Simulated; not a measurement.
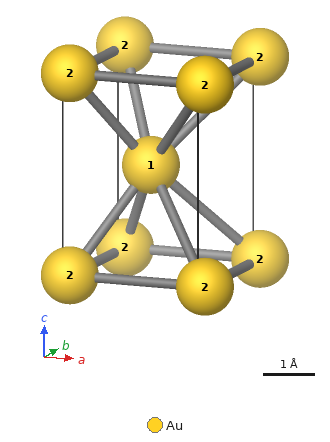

Figure 1. The structure as given in the input (ball-and-stick view of the cell of the calculation, seen slightly off an axis; atoms are numbered from 1 in the order of the input). An atom can appear more than once, as a periodic image.

**Single-point calculation of Au**

System: Au (Pmmn, 2 atoms in the cell).
Method: DFT, PBEsol, plane waves, PAW, no spin polarisation.

The structure derives from an entry of the Crystallography Open Database. Figures and captions count atoms from 1; the log counts them from 0 in places.

## What the program printed
```
Engine: dft, x86_64-unknown-linux-gnu
Pseudopotentials: kind: paw
Pseudopotential: Au, paw, valence charge 19, recommended cutoff 420 eV (normal), Au.paw
Functional definition: PBEsol
  exchange = pbesol_x
  correlation = pbesol_c
Crystal: 2 atoms, lattice volume = 34.234 Å³
Basis set: ecut = 420 eV, 673 PW (Γ), exchange–correlation on 60×60×80 points (8 copies of the dense FFT grid, shifted against one another)
Bands: 23, of which v1, the nominal top of the filled ones, is band 19 counted from 1 (18 counted from 0)
Symmetry: 8 space group operations
Space group: Pmmn (ITA 59), of the structure as read, at distance tolerance 3.2e-5 Å
k-points: 567 of 3072
Non-local potential: Au, projectors of the file, l = 0: 3, l = 1: 2, l = 2: 2, l = 3: 1
PAW form: soft (Blöchl's): semilocal exchange-correlation on the pseudo side does not see the compensation charge
PAW frozen core: Au, regenerated for the run's functional, and the local potential with it (the file was generated under x = pbe(κ = 0.804, μ = 0.2195149727645171), c = pbe(β = 0.06672455060314922))
PAW one-centre angular grid: Au, 590 points (default); XC on 64 Gauss nodes
Initial density: superposition of atomic densities (neutral atoms: chi_scale 0, normalization atom), corrected by the library's trained network
Initial wavefunctions: pseudopotential atomic-orbital guess
Functional: x = pbesol(κ = 0.804, μ = 0.12345679012345678), c = pbesol(β = 0.046)
SCF iter   1: F=—  HF=-26014.091589 eV  |F-HF|=—  |Δ(HF+E_count)|=         —  Δρ=6.82e-3  dr2=1.46e-2  ethr=1.77e-3  ⟨swp⟩=4.5  Hψ=48154  notcnv=0
preconditioner: auto → Kerker (q_TF=auto, 2.776 Å⁻¹)  [metal: Δε(μ)=0.005 eV  Ē_g=10.883 eV  σ=0.150 eV  W_gap=0.02  n_scr=14 (ndim 8)  ℏωp=29.8 eV  f_vac=0.000  D(μ)=0.59/eV (n_scr^D=2)]
SCF iter   2: F=—  HF=-26014.088847 eV  |F-HF|=—  |Δ(HF+E_count)|=   2.74e-3  Δρ=2.97e-3  dr2=2.52e-3  ethr=3.85e-5  ⟨swp⟩=2.0  Hψ=23718  notcnv=0
SCF iter   3: F=—  HF=-26014.088113 eV  |F-HF|=—  |Δ(HF+E_count)|=   7.34e-4  Δρ=6.37e-4  dr2=6.97e-5  ethr=6.64e-6  ⟨swp⟩=2.0  Hψ=17783  notcnv=0
SCF iter   4: F=—  HF=-26014.088124 eV  |F-HF|=—  |Δ(HF+E_count)|=   1.07e-5  Δρ=1.08e-4  dr2=2.08e-6  ethr=1.83e-7  ⟨swp⟩=2.2  Hψ=21088  notcnv=0
SCF iter   5: F=—  HF=-26014.088124 eV  |F-HF|=—  |Δ(HF+E_count)|=   2.87e-7  Δρ=2.25e-5  dr2=1.95e-7  ethr=5.48e-9  ⟨swp⟩=2.9  Hψ=25525  notcnv=0
SCF iter   6: F=-26014.088124 eV  HF=-26014.088124 eV  |F-HF|=2.26e-10  |Δ(HF+E_count)|=   1.87e-8  Δρ=4.16e-6  dr2=5.10e-9  ethr=2.63e-10  ⟨swp⟩=4.5  Hψ=44372  notcnv=0
SCF 1 converged in 6 iterations: F = -26014.088124 eV  dr2 = 5.10e-9
  greatest PAW one-centre occupation: 1.001 electrons in one spin orbital (limit 2), on the Au atom at site 1 (counted from 0), in its partial waves of l = 0
```

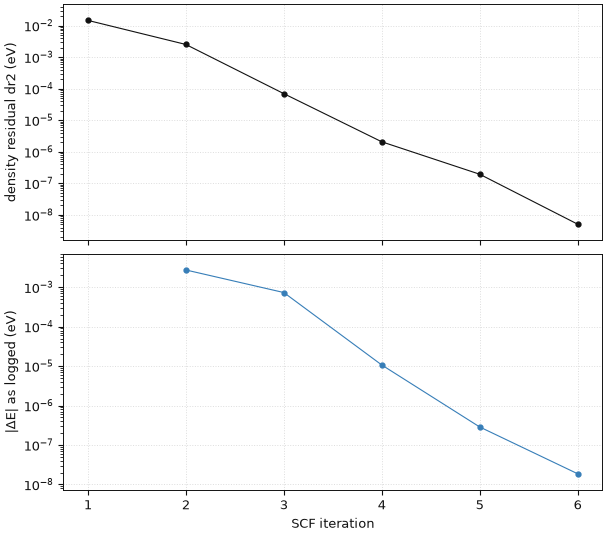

Figure 2. Convergence of the self-consistent field: density residual dr2 and size of the energy change against the SCF iteration. The residual falls at every step.

```
SCF converged after 6 iterations
Free energy (F): -26014.088124 eV
Harris-Foulkes:  -26014.088124 eV  (|F-HF|=2.26e-10)
Internal energy: -26014.081546 eV  (E = F + TS)
E sigma→0 (E₀):  -26014.084835 eV
Entropy (-TS):   -0.006578 eV (-3.289 meV/atom)
Fermi energy:    20.347128 eV
--- Per-component energies (eV) ---
  E_band       = -425.453866
  E_kinetic    = 1209.850354
  E_local      = -3451.149298  (includes V_loc(G=0)·N_el)
  E_nonlocal   = 155.211864
  E_hartree    = 1468.677207
  E_xc         = -453.377480
  E_vxc        = -549.500167  (∫ρ·V_xc dr)
  E_paw        = -19131.460137  (= ΣΔE_a)
  E_vpaw       = -727.220621  (= ΣTr[D̂ρ^β])
  E_aug_tail   = -0.000120  (compensation charges beyond the density's cutoff)
  E_ewald      = -5812.452894
  E_core_change = 0.618958  (= ΣΔE_core)
  E_smearing   = -0.006578  (= −TS)
  E_closure    = -0.000000  (closes the sum)
  Σ components = -26014.088124   (vs F -26014.088124, Δ=0.00e0)
--- Forces (eV/Å), atoms counted from 1 ---
  atom   1  Au     0.00000000    -0.51608090    -0.51608090
  atom   2  Au     0.00000000     0.51608090     0.51608090
  max |Σ_I F_I| component: 0.00e0 eV/Å
--- Stress (GPa, compression-positive) ---
        5.184654       0.000000       0.000000
        0.000000       0.537710      -2.366266
        0.000000      -2.366266       0.537710
  P = ⅓ Tr σ = 2.0867 GPa (20.867 kbar)
--- Band table (eV; the first three rows and the last of 567) ---
  k-point 0: bands = ["-85.1641", "-85.1445", "-36.7013", "-36.5561", "-36.5342", "-36.4630", "-36.4540", "-36.4522", "10.4339", "13.2332", "13.6950", "15.4569", "15.5022", "15.8702", "17.0931", "17.2737", "18.2261", "18.3428", "18.8481", "21.3119", "26.0802", "30.2840", "30.9372"]
  k-point 1: bands = ["-85.1637", "-85.1449", "-36.6977", "-36.5543", "-36.5345", "-36.4637", "-36.4558", "-36.4550", "10.5158", "13.2622", "13.7108", "15.4518", "15.4942", "15.9110", "17.0359", "17.2791", "18.2140", "18.3213", "18.7711", "20.7485", "26.7829", "30.4566", "31.0131"]
  k-point 2: bands = ["-85.1627", "-85.1458", "-36.6871", "-36.5493", "-36.5362", "-36.4657", "-36.4625", "-36.4609", "10.7586", "13.3399", "13.7600", "15.3105", "15.6051", "16.0257", "16.8756", "17.2899", "18.1789", "18.2491", "18.5615", "19.5988", "28.3600", "30.9549", "31.2447"]
  k-point 566: bands = ["-85.1466", "-85.1466", "-36.6521", "-36.6521", "-36.6012", "-36.6012", "-36.5146", "-36.5146", "14.3120", "14.3120", "14.8514", "14.8514", "15.3151", "15.3151", "17.3032", "17.3032", "18.6962", "18.6962", "24.8678", "24.8678", "26.0696", "26.0696", "26.8104"]
```

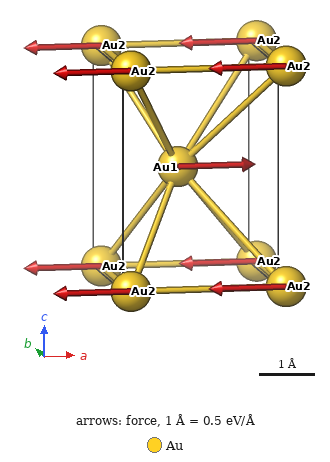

Figure 3. Forces on the atoms as red arrows (ball-and-stick view of the cell of the calculation, seen slightly off an axis; atoms are numbered from 1 in the order of the input). The largest act on Au1, Au2 (0.73 eV/Å). The geometry is not a stationary point of this energy.

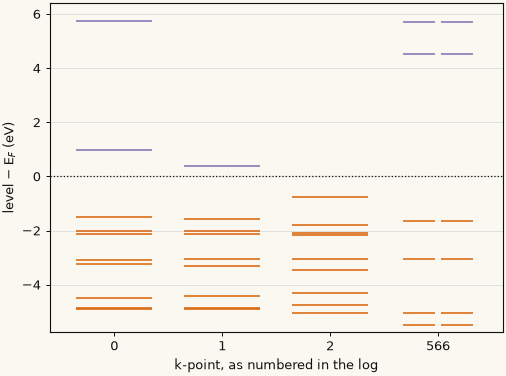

Figure 4. Kohn–Sham levels near the Fermi level (dotted) at the few k-points that the log prints; levels within 0.02 eV of each other stand side by side. The system is metallic on the full mesh.

This output came from the following input.

## The input
```yaml
crystal:
  lattice:
    - [0.0, -2.0455, -2.0455]
    - [0.0, 2.0455, -2.0455]
    - [4.091, 0.0, 0.0]
  atoms:
    - { symbol: Au, position: [0.448146655, 0.5, 0.5] }
    - { symbol: Au, position: [0.051853345, 0.0, 0.0] }
basis:
  ecutwfc: 420
  ecutrho_ratio: 8
kpoints:
  mp_grid: { grid: [16, 16, 12] }
hamiltonian:
  xc: pbesol
scf:
  occupations: { method: gaussian, width: 0.15 }
output:
  forces: true
  eigenvalues: true
  stress: true
```

Run as:
```bash
dft run input.yaml --threads 2 --pin off --max-ram 5120MiB --backend cpu --events-out ev --progress --plain --runs-dir out
```

## Summary

| quantity | value |
| --- | --- |
| outcome | converged |
| space group (tolerance 0.01 Å) | Pmmn (59) |
| electrons treated | 38 |
| free energy | −26014.0881 eV |
| Fermi energy | 20.347 eV |
| gap on the k-point mesh | none (metallic) |
| pressure | 2.09 GPa |
| largest force (length of the vector) | 0.730 eV/Å |
| hardware | 2 threads of AMD EPYC (Zen 5), 32 GiB of memory available, shared host |
| wall time | 3 s (CPU time 5.7 s) |
| peak memory | 0.66 GiB |

Settings chosen away from the usual ones: basis.ecutrho_ratio set to 8. Spin–orbit coupling is left out, which matters for Au.
